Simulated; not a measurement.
**The substitutional impurity Cd_Zn in ZnO (P6_3mc) at charge −1**

Aim: the structure, spin and electronic states of Cd_Zn in ZnO (P6_3mc) with charge −1. The model is a cell of 72 host atoms with 1 Zn taken out and 1 Cd put in.

Calculated with an electronic-structure code; plane-wave PAW DFT, r2SCAN; relaxation and single points of a defect supercell at fixed charge in a uniform background.

**1. The starting structure**

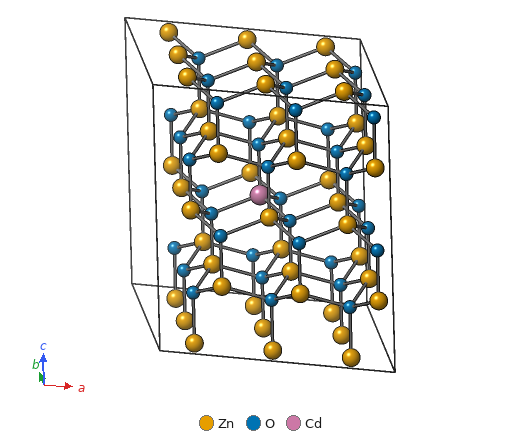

The starting structure, seen slightly off an axis (zinc orange, oxygen blue, cadmium pink). Some periodic images of atoms are drawn too.

The cell holds 72 atoms: 35 Zn, 36 O and 1 Cd. Cell: a = 9.705 Å, b = 9.705 Å, c = 10.424 Å, α = 90.0°, β = 90.0°, γ = 120.0°. It derives from ZnO (space group P6_3mc). Nearest the centre at fractional (0.444, 0.556, 0.500): Cd38 at 0.00 Å, O11 at 1.97 Å, O43 at 1.97 Å, O35 at 1.97 Å, O40 at 1.98 Å, Zn9 at 3.21 Å, Zn41 at 3.21 Å, Zn13 at 3.21 Å. The cell carries charge −1.

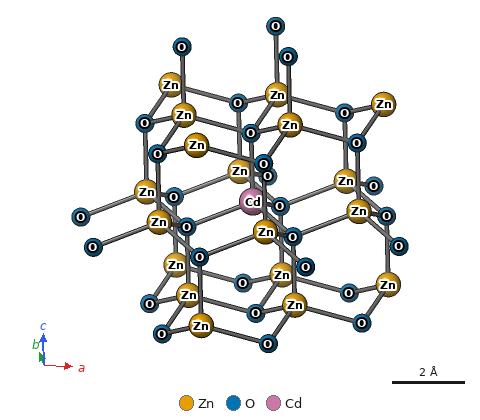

The atoms within 5 Å of the centre.

Screening for the image-charge correction: ε∞ = (5.30, 5.30, 5.34), ε0 = (10.07, 10.07, 10.93), from a response run on this crystal (DFPT, PBEsol) at that run's own cell.

The cell's shortest repeat is 9.7 Å.

The run is spin-polarised, with the moment locked to 1 μB.

**2. Relaxing the atoms, r2SCAN**

Each atom starts 0.05 Å or so off its site in a random direction: a symmetric start keeps its symmetry, and would miss off-centre moves and Jahn–Teller distortions. Forces are taken at one point at (¼, ¼, ¼). The cell holds 1 electron more than the neutral one, with a uniform background that keeps it neutral on the whole. The electron count is odd, so at least one spin is unpaired; this run locks the moment at 1 μB.

Contents of qm1_M1.relax/input.yaml:

```yaml
crystal:
  lattice:
    - [9.70468648, 0.0, 0.0]
    - [-4.85234324, 8.40450503, 0.0]
    - [0.0, 0.0, 10.424417]
  atoms:
    - { symbol: Zn, position: [0.22222222, 0.11111111, 0.25020876] }
    - { symbol: Zn, position: [0.11111111, 0.22222222, 0.00020876] }
    - { symbol: O, position: [0.22222222, 0.11111111, 0.43994624] }
    - { symbol: O, position: [0.11111111, 0.22222222, 0.18994624] }
    - { symbol: Zn, position: [0.22222222, 0.11111111, 0.75020876] }
    - { symbol: Zn, position: [0.11111111, 0.22222222, 0.50020876] }
    - { symbol: O, position: [0.22222222, 0.11111111, 0.93994624] }
    - { symbol: O, position: [0.11111111, 0.22222222, 0.68994624] }
    - { symbol: Zn, position: [0.22222222, 0.44444444, 0.25020876] }
    - { symbol: Zn, position: [0.11111111, 0.55555556, 0.00020876] }
    - { symbol: O, position: [0.22222222, 0.44444444, 0.43994624] }
    - { symbol: O, position: [0.11111111, 0.55555556, 0.18994624] }
    - { symbol: Zn, position: [0.22222222, 0.44444444, 0.75020876] }
    - { symbol: Zn, position: [0.11111111, 0.55555556, 0.50020876] }
    - { symbol: O, position: [0.22222222, 0.44444444, 0.93994624] }
    - { symbol: O, position: [0.11111111, 0.55555556, 0.68994624] }
    - { symbol: Zn, position: [0.22222222, 0.77777778, 0.25020876] }
    - { symbol: Zn, position: [0.11111111, 0.88888889, 0.00020876] }
    - { symbol: O, position: [0.22222222, 0.77777778, 0.43994624] }
    - { symbol: O, position: [0.11111111, 0.88888889, 0.18994624] }
    - { symbol: Zn, position: [0.22222222, 0.77777778, 0.75020876] }
    - { symbol: Zn, position: [0.11111111, 0.88888889, 0.50020876] }
    - { symbol: O, position: [0.22222222, 0.77777778, 0.93994624] }
    - { symbol: O, position: [0.11111111, 0.88888889, 0.68994624] }
    - { symbol: Zn, position: [0.55555556, 0.11111111, 0.25020876] }
    - { symbol: Zn, position: [0.44444444, 0.22222222, 0.00020876] }
    - { symbol: O, position: [0.55555556, 0.11111111, 0.43994624] }
    - { symbol: O, position: [0.44444444, 0.22222222, 0.18994624] }
    - { symbol: Zn, position: [0.55555556, 0.11111111, 0.75020876] }
    - { symbol: Zn, position: [0.44444444, 0.22222222, 0.50020876] }
    - { symbol: O, position: [0.55555556, 0.11111111, 0.93994624] }
    - { symbol: O, position: [0.44444444, 0.22222222, 0.68994624] }
    - { symbol: Zn, position: [0.55555556, 0.44444444, 0.25020876] }
    - { symbol: Zn, position: [0.44444444, 0.55555556, 0.00020876] }
    - { symbol: O, position: [0.55555556, 0.44444444, 0.43994624] }
    - { symbol: O, position: [0.44444444, 0.55555556, 0.18994624] }
    - { symbol: Zn, position: [0.55555556, 0.44444444, 0.75020876] }
    - { symbol: Cd, position: [0.44444444, 0.55555556, 0.50020876] }
    - { symbol: O, position: [0.55555556, 0.44444444, 0.93994624] }
    - { symbol: O, position: [0.44444444, 0.55555556, 0.68994624] }
    - { symbol: Zn, position: [0.55555556, 0.77777778, 0.25020876] }
    - { symbol: Zn, position: [0.44444444, 0.88888889, 0.00020876] }
    - { symbol: O, position: [0.55555556, 0.77777778, 0.43994624] }
    - { symbol: O, position: [0.44444444, 0.88888889, 0.18994624] }
    - { symbol: Zn, position: [0.55555556, 0.77777778, 0.75020876] }
    - { symbol: Zn, position: [0.44444444, 0.88888889, 0.50020876] }
    - { symbol: O, position: [0.55555556, 0.77777778, 0.93994624] }
    - { symbol: O, position: [0.44444444, 0.88888889, 0.68994624] }
    - { symbol: Zn, position: [0.88888889, 0.11111111, 0.25020876] }
    - { symbol: Zn, position: [0.77777778, 0.22222222, 0.00020876] }
    - { symbol: O, position: [0.88888889, 0.11111111, 0.43994624] }
    - { symbol: O, position: [0.77777778, 0.22222222, 0.18994624] }
    - { symbol: Zn, position: [0.88888889, 0.11111111, 0.75020876] }
    - { symbol: Zn, position: [0.77777778, 0.22222222, 0.50020876] }
    - { symbol: O, position: [0.88888889, 0.11111111, 0.93994624] }
    - { symbol: O, position: [0.77777778, 0.22222222, 0.68994624] }
    - { symbol: Zn, position: [0.88888889, 0.44444444, 0.25020876] }
    - { symbol: Zn, position: [0.77777778, 0.55555556, 0.00020876] }
    - { symbol: O, position: [0.88888889, 0.44444444, 0.43994624] }
    - { symbol: O, position: [0.77777778, 0.55555556, 0.18994624] }
    - { symbol: Zn, position: [0.88888889, 0.44444444, 0.75020876] }
    - { symbol: Zn, position: [0.77777778, 0.55555556, 0.50020876] }
    - { symbol: O, position: [0.88888889, 0.44444444, 0.93994624] }
    - { symbol: O, position: [0.77777778, 0.55555556, 0.68994624] }
    - { symbol: Zn, position: [0.88888889, 0.77777778, 0.25020876] }
    - { symbol: Zn, position: [0.77777778, 0.88888889, 0.00020876] }
    - { symbol: O, position: [0.88888889, 0.77777778, 0.43994624] }
    - { symbol: O, position: [0.77777778, 0.88888889, 0.18994624] }
    - { symbol: Zn, position: [0.88888889, 0.77777778, 0.75020876] }
    - { symbol: Zn, position: [0.77777778, 0.88888889, 0.50020876] }
    - { symbol: O, position: [0.88888889, 0.77777778, 0.93994624] }
    - { symbol: O, position: [0.77777778, 0.88888889, 0.68994624] }
  host:
    repeats: [3, 3, 2]
    atoms:
      - { symbol: Zn, position: [0.66666667, 0.33333333, 0.50041752] }
      - { symbol: Zn, position: [0.33333333, 0.66666667, 0.00041752] }
      - { symbol: O, position: [0.66666667, 0.33333333, 0.87989248] }
      - { symbol: O, position: [0.33333333, 0.66666667, 0.37989248] }
total_charge: -1
basis:
  ecutwfc: 500
  xc_grid: 2
hamiltonian:
  xc: r2scan
  pseudopotentials: { kind: paw, paw: { folder: soft_1 } }
kpoints:
  mp_grid: { grid: [1, 1, 1], shift: [0.25, 0.25, 0.25] }
magnetization:
  spin_polarized: true
  initial_magnetization: 1
  spin_locking: { lock_magnetization: hard }
scf:
  occupations: { method: fixed }
  max_iter: 100
output:
  forces: true
  charged_corrections:
    epsilon: [5.3, 5.3, 5.34]
    static_epsilon: [10.07, 10.07, 10.93]
    defect_position: [0.444444, 0.555556, 0.500209]
relax:
  f_tol: 0.02
  max_steps: 80
  random_displacement: { amplitude: 0.05, seed: 237 }
checkpoint:
  write: "../qm1_M1.relax.run"
  compress: false
  write_wavefunctions: true
  write_every: 100000
```

Launch:

```bash
$ dft run input.yaml --threads 4 --pin off --max-ram 15073MiB --backend cpu --events-out ev --progress --plain --runs-dir out
```

Numbers of over 12 decimals in the logs are rounded to 6 here.

Output:

```text
[... repeated set-up lines and file paths are left out, and long positions are rounded to six places ...]
Warning: This run holds its total moment fixed (magnetization.spin_locking.lock_magnetization: hard) and mixes its density by anderson or broyden (scf.mixing.algorithm, typed or taken by auto). [...]
Engine: dft, aarch64-unknown-linux-gnu
Pseudopotentials: kind: paw
Pseudopotential: Zn, paw, valence charge 12, recommended cutoff 500 eV (meta_gga), soft_1/Zn.paw
Pseudopotential: O, paw, valence charge 6, recommended cutoff 500 eV (meta_gga), soft_1/O.paw
Pseudopotential: Cd, paw, valence charge 20, recommended cutoff 500 eV (meta_gga), soft_1/Cd.paw
Functional definition: r2SCAN
  parameter k0 = 0.174
  parameter k1 = 0.065
  parameter a1 = 4.9479
  exchange = r2scan_x(k0 = k0, k1 = k1, a1 = a1)
  correlation = r2scan_c
Crystal: 72 atoms, lattice volume = 850.248 Å³
Basis set: ecut = 500 eV, 21561 PW (Γ), exchange–correlation on 144×144×160 points (8 copies of the dense FFT grid, shifted against one another)
Bands: 401, of which v1, the nominal top of the filled ones, is band 329 counted from 1 (328 counted from 0)
Symmetry: 1 space group operations
k-points: 1
Non-local potential: Zn, projectors of the file, l = 0: 2, l = 1: 2, l = 2: 3, l = 3: 1
Non-local potential: O, projectors of the file, l = 0: 2, l = 1: 2, l = 2: 1
Non-local potential: Cd, projectors of the file, l = 0: 3, l = 1: 2, l = 2: 2, l = 3: 1
PAW form: soft (Blöchl's): semilocal exchange-correlation on the pseudo side does not see the compensation charge
PAW frozen core: Zn, regenerated for the run's functional (the file was generated under x = pbe(κ = 0.804, μ = 0.219515), c = pbe(β = 0.066725))
PAW frozen core: O, regenerated for the run's functional (the file was generated under x = pbe(κ = 0.804, μ = 0.219515), c = pbe(β = 0.066725))
PAW frozen core: Cd, regenerated for the run's functional (the file was generated under x = pbe(κ = 0.804, μ = 0.219515), c = pbe(β = 0.066725))
PAW one-centre angular grid: Zn, 590 points (default); XC on 160 Gauss nodes
PAW one-centre angular grid: O, 302 points (default); XC on 160 Gauss nodes
PAW one-centre angular grid: Cd, 590 points (default); XC on 160 Gauss nodes
Initial density: superposition of atomic densities (chi_scale 0.1, normalization cell, long waves kept (reshape's long-wave potential 0.23 eV rms))
Starting moments: Σ|m| = 1 μB on 72 of 72 sites
Initial wavefunctions: pseudopotential atomic-orbital guess
Functional: x = r2scan, c = r2scan; τ floored in thin density (d = 2e-4 eV/Å³)
SCF iter   1: F=—  HF=-145162.472635 eV  |F-HF|=—  |Δ(HF+E_count)|=         —  Δρ=5.90e-2 (↑5.66e-2 ↓5.90e-2)  dr2=6.11e1  dr2_τ=3.96e-1  dr2_m=1.49e-2  M=1.000 μB ∫|m|=1.000 μB  β_m=1.20  ethr=3.10e-3  ⟨swp⟩=4.0  Hψ=2926  notcnv=0  defer=138
preconditioner: auto → Resta (q_TF=auto, 2.614 Å⁻¹)  ε∞=5.8  [insulator: Δε(μ)=0.809 eV  Ē_g=14.849 eV  n_scr=242 (ndim 8)  ℏωp=32.4 eV  f_vac=0.000  ε∞_Penn≈5.8]
spin=Collinear: Resta preconditioning applied to the charge; magnetization (m = ρ↑ − ρ↓) channel mixes plain (no charge-response kernel on spin).
SCF iter   2: F=—  HF=-145149.970812 eV  |F-HF|=—  |Δ(HF+E_count)|=    1.25e1  Δρ=3.09e-2 (↑3.09e-2 ↓3.06e-2)  dr2=2.00e1  dr2_τ=9.61e-2  dr2_m=2.99e-4  M=1.000 μB ∫|m|=1.028 μB  β_m=1.20  ethr=3.10e-3  ⟨swp⟩=2.0  Hψ=1462  notcnv=0  defer=138  κ⁻¹=1.0e0(r=1)
SCF iter   3: F=—  HF=-145147.947356 eV  |F-HF|=—  |Δ(HF+E_count)|=    2.02e0  Δρ=8.69e-3 (↑8.59e-3 ↓8.69e-3)  dr2=2.53e0  dr2_τ=1.49e-2  dr2_m=7.51e-4  M=1.000 μB ∫|m|=1.039 μB  β_m=1.20  ethr=3.04e-3  ⟨swp⟩=2.0  Hψ=1357  notcnv=0  defer=138  κ⁻¹=1.8e-2(r=2)
SCF iter   4: F=—  HF=-145147.569793 eV  |F-HF|=—  |Δ(HF+E_count)|=   3.78e-1  Δρ=4.22e-3 (↑4.12e-3 ↓4.22e-3)  dr2=4.41e-1  dr2_τ=5.88e-3  dr2_m=8.70e-4  M=1.000 μB ∫|m|=1.044 μB  β_m=1.20  ethr=3.85e-4  ⟨swp⟩=2.0  Hψ=1352  notcnv=0  defer=140  κ⁻¹=8.2e-3(r=3)
SCF iter   5: F=—  HF=-145147.822220 eV  |F-HF|=—  |Δ(HF+E_count)|=   2.52e-1  Δρ=3.39e-3 (↑3.39e-3 ↓3.30e-3)  dr2=1.68e-1  dr2_τ=1.60e-3  dr2_m=7.22e-5  M=1.000 μB ∫|m|=1.046 μB  β_m=1.20  ethr=6.71e-5  ⟨swp⟩=2.0  Hψ=1349  notcnv=0  defer=141  κ⁻¹=1.1e-3(r=4)
SCF iter   6: F=—  HF=-145147.910113 eV  |F-HF|=—  |Δ(HF+E_count)|=   8.79e-2  Δρ=1.37e-3 (↑1.15e-3 ↓1.37e-3)  dr2=3.29e-2  dr2_τ=2.49e-4  dr2_m=1.92e-4  M=1.000 μB ∫|m|=1.046 μB  β_m=1.20  ethr=2.56e-5  ⟨swp⟩=2.0  Hψ=1329  notcnv=0  defer=141  κ⁻¹=2.2e-4(r=5)
SCF iter   7: F=—  HF=-145147.901448 eV  |F-HF|=—  |Δ(HF+E_count)|=   8.66e-3  Δρ=7.50e-4 (↑7.50e-4 ↓6.08e-4)  dr2=9.20e-3  dr2_τ=6.86e-5  dr2_m=1.16e-4  M=1.000 μB ∫|m|=1.046 μB  β_m=1.20  ethr=5.01e-6  ⟨swp⟩=2.0  Hψ=1249  notcnv=0  defer=141  κ⁻¹=1.4e-4(r=6)
SCF iter   8: F=—  HF=-145147.894910 eV  |F-HF|=—  |Δ(HF+E_count)|=   6.54e-3  Δρ=3.04e-4 (↑3.04e-4 ↓2.73e-4)  dr2=8.68e-4  dr2_τ=9.94e-6  dr2_m=7.01e-6  M=1.000 μB ∫|m|=1.045 μB  β_m=1.20  ethr=1.40e-6  ⟨swp⟩=2.0  Hψ=1501  notcnv=0  defer=141  κ⁻¹=1.5e-5(r=7)
SCF iter   9: F=—  HF=-145147.897977 eV  |F-HF|=—  |Δ(HF+E_count)|=   3.07e-3  Δρ=2.68e-4 (↑2.64e-4 ↓2.68e-4)  dr2=7.69e-4  dr2_τ=4.31e-6  dr2_m=1.79e-7  M=1.000 μB ∫|m|=1.045 μB  β_m=1.20  ethr=1.32e-7  ⟨swp⟩=2.0  Hψ=1245  notcnv=0  defer=141  κ⁻¹=2.3e-6(r=8)
[...]
relax step   5: F+E_penalty+E_count = -145149.85225340 eV  Δ(F+E_penalty+E_count) = -9.986e-8 eV  max|allowed force component| = 1.915e-2 eV/Å  Δτ_max = 0.0000 Å  (3 SCF iters, accepted)
NSCF: frozen V_eff on 1 k-points
the band table was solved once a step of the walk had ended and its energy, with any forces and stress, was formed, with the checks that follow a solve (3090 applications of the Hamiltonian). They found nothing against the state; [...]
iter 1 solved again at ethr=3.27e-12 eV; its pass at ethr=3.10e-3 eV (dr2=2.15e-8 eV) is discarded
SCF iter   1: F=—  HF=-145149.852253 eV  |F-HF|=—  |Δ(HF+E_count)|=         —  Δρ=7.41e-7 (↑7.41e-7 ↓6.41e-7)  dr2=2.14e-8  dr2_τ=2.10e-10  dr2_m=5.06e-10  M=1.000 μB ∫|m|=1.047 μB  β_m=1.20  ethr=3.27e-12  ⟨swp⟩=3.0  Hψ=2888  notcnv=0
SCF iter   2: F=-145149.852253 eV  HF=-145149.852253 eV  |F-HF|=3.09e-9  |Δ(HF+E_count)|=   3.38e-9  Δρ=5.14e-7 (↑4.91e-7 ↓5.14e-7)  dr2=1.47e-8  dr2_τ=5.02e-11  dr2_m=3.22e-11  M=1.000 μB ∫|m|=1.047 μB  ethr=3.26e-12  ⟨swp⟩=2.0  Hψ=1467  notcnv=0
SCF 6 converged in 2 iterations: F = -145149.852253 eV  dr2 = 1.47e-8
NSCF: frozen V_eff on 1 k-points
the band table was solved once a step of the walk had ended and its energy, with any forces and stress, was formed, with the checks that follow a solve (2266 applications of the Hamiltonian). They found nothing against the state; [...]
SCF converged after 2 iterations
Stability not checked: this state was not tested for a lower state beside it, because the mixer in use, unlike msr1, does not test its closes by its own steps (another_mixer; see scf.mixing.algorithm and scf.lower_state_search)
Magnetization: 1.0000 μB (329.0000 up, 328.0000 down)
Absolute magnetization: 1.0595 μB (∫|ρ↑−ρ↓|, with the PAW one-centre terms)
Spin contamination: 0.0002 ħ² per cell (⟨S²⟩ above its minimum at these occupations)
Per-site moments (μB) at R_I (Å): [(0.00159257, 0.810335), (0.00157276, 0.810235), (0.011640, 0.811756), [... 69 left out ...]
Free energy (F): -145149.852253 eV
Harris-Foulkes:  -145149.852253 eV  (|F-HF|=3.09e-9)
Internal energy: -145149.852253 eV  (E = F + TS)
E sigma→0 (E₀):  -145149.852253 eV
Fermi energy:    9.639005 (↑ 9.639005, ↓ 6.935259) eV
--- Per-component energies (eV) ---
  E_band       = 443.267160
  E_kinetic    = 11660.618243
  E_local      = -81228.446185  (includes V_loc(G=0)·N_el)
  E_nonlocal   = 31112.012166
  E_hartree    = 30922.866604
  E_xc         = -5137.479544
  E_vxc        = -5670.840822  (∫ρ·V_xc dr)
  E_paw        = -77213.684785  (= ΣΔE_a)
  E_vpaw       = -17612.077974  (= ΣTr[D̂ρ^β])
  E_aug_tail   = 0.011594  (compensation charges beyond the density's cutoff)
  E_vtau       = 336.258022  (kinetic-family band-sum trace: ∫τ·v_τ [+ j·A + Jᵃ·Aᵃ] dr)
  E_ewald      = -55257.644112
  E_core_change = -8.106236  (= ΣΔE_core)
  E_smearing   = -0.000000  (= −TS)
  E_closure    = 0.000000  (closes the sum)
  E_deformation_potential = -14.325880  (in the stress; not in F)
  Σ components = -145149.852253   (vs F -145149.852253, Δ=0.00e0)
--- Forces (eV/Å), atoms counted from 1 ---
  atom   1  Zn    -0.00179650     0.00355529    -0.00479332
  atom   2  Zn    -0.00730786     0.00160370    -0.00475741
  [... 6 atoms left out ...]
  atom   9  Zn     0.00626472     0.00520393    -0.00765333
  [... 1 atom left out ...]
  atom  11  O      0.00473703     0.00012926     0.00534688
  [... 1 atom left out ...]
  atom  13  Zn     0.00081835     0.00621316     0.00045405
  [... 19 atoms left out ...]
  atom  33  Zn    -0.00756856    -0.00001127     0.00111788
  [... 1 atom left out ...]
  atom  35  O     -0.00564628     0.00602569     0.01020610
  [... 2 atoms left out ...]
  atom  38  Cd     0.00384737     0.00084775    -0.00370737
  [... 1 atom left out ...]
  atom  40  O     -0.00150480    -0.00163194    -0.01187535
  atom  41  Zn    -0.00562785    -0.00160442    -0.00590918
  [... 1 atom left out ...]
  atom  43  O      0.01370142    -0.00989655     0.01727431
  [... 1 atom left out ...]
  atom  45  Zn    -0.00062180    -0.00600735    -0.00289272
  [... 27 atoms left out ...]
  max |Σ_I F_I| component: 2.30e-2 eV/Å
--- Charged-cell corrections in eV (Makov–Payne, q = -1.000 e, ε = [10.070, 10.070, 10.930]) ---
  F (periodic)     = -145149.852253  (uncorrected; the corrections below are reported, never added to it)
  E_corr1          = +0.209311  (monopole, q²α_M/2ε̄L, of the cell on which ε is isotropic)
  F Makov-Payne    = -145149.642942  (F + E_corr1; no measured alignment; for a localised charge, not one spread in a band: unchecked)
  no potential alignment in this run, which stands beside a crystal: run the host's input off dft write-host-input, and read the two finished runs by dft place-levels (neither reads a slab, a wire or a sheet, whose cell leaves a vacuum)
--- Band table (eV) ---
  k-point 0 ↑: bands = ["-96.0217", "-56.2029", "-56.2020", "-56.1988", [... 393 left out ...] "17.9395", "17.9981", "18.0370", "18.0596"]
  k-point 0 ↓: bands = ["-96.0220", "-56.2027", "-56.2022", "-56.1985", [... 393 left out ...] "17.9698", "18.0312", "18.0691", "18.0930"]
--- Relaxed structure (5 steps of the walk, 5 accepted, 0 SCFs on fresh bases) ---
  F+E_penalty+E_count = -145149.85225340 eV   max|allowed force component| = 1.915e-2 eV/Å
  atoms:
    - { symbol: Zn, position: [0.221296, 0.110113, 0.250583] }
    - { symbol: Zn, position: [0.109443, 0.219565, 7.599859636582196e-5] }
    [... 6 atoms left out ...]
    - { symbol: Zn, position: [0.218072, 0.442028, 0.245275] }
    [... 1 atom left out ...]
    - { symbol: O, position: [0.200490, 0.433202, 0.432755] }
    [... 1 atom left out ...]
    - { symbol: Zn, position: [0.217513, 0.442082, 0.754929] }
    [... 19 atoms left out ...]
    - { symbol: Zn, position: [0.556267, 0.442563, 0.244930] }
    [... 1 atom left out ...]
    - { symbol: O, position: [0.564800, 0.434411, 0.432528] }
    [... 2 atoms left out ...]
    - { symbol: Cd, position: [0.443132, 0.555572, 0.500937] }
    [... 1 atom left out ...]
    - { symbol: O, position: [0.443365, 0.555483, 0.710027] }
    - { symbol: Zn, position: [0.556035, 0.780044, 0.244937] }
    [... 1 atom left out ...]
    - { symbol: O, position: [0.564969, 0.798174, 0.432375] }
    [... 1 atom left out ...]
    - { symbol: Zn, position: [0.556548, 0.781406, 0.754799] }
    [... 27 atoms left out ...]
```

Run time: 7.6 min. Hardware: 4 threads of Arm Neoverse V1, shared host; peak memory 5.1 GiB; 30 min of CPU time.

(Part 1 of 2 ends here.)

[Logs are printed without paths, hosts, clocks, repeated set-up lines and the standing remarks that a program may print on its own settings, such as how far it seeks lower states.]

[Hosts, paths, dates, database ids (printed as entryN), source tags and the programs' standing remarks are cut or masked in the printed files.]

[A defect's name tells the site on which it was built; relaxed atoms can leave that site.]

[For some hosts the program warned that the k-mesh of the response run may be too coarse for force constants and the static dielectric constant; such warnings are not shown here.]
